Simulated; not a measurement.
# Relaxation around P on the Sn site in SnO₂

P on the Sn site in SnO₂, a crystal with space group P4₂/mnm: charge state +1, in a supercell of 72 atoms. The atoms were relaxed with r²SCAN.

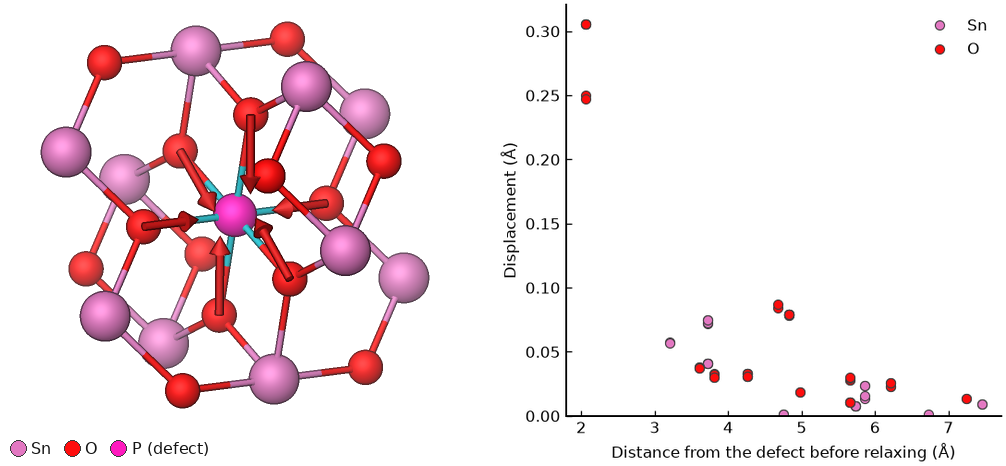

Left: the surroundings of the defect before relaxing, with arrows 5 times as long as the displacements. Right: how far each other atom moves.

The nearest neighbours of the P atom are six O. Their distance from it shrinks from 2.06 to 1.78 Å on average. The largest displacement of another atom is 0.31 Å; beyond 4.8 Å, half the shortest distance between a defect and its periodic image, no atom moves by more than 0.08 Å.

Run time: 97 s on 8 threads of Arm Neoverse V1, shared host (relaxation of atoms, r2SCAN, Sn23PO48, 72 atoms, charge +1, k-mesh 1×1×1, cutoff 500 eV).
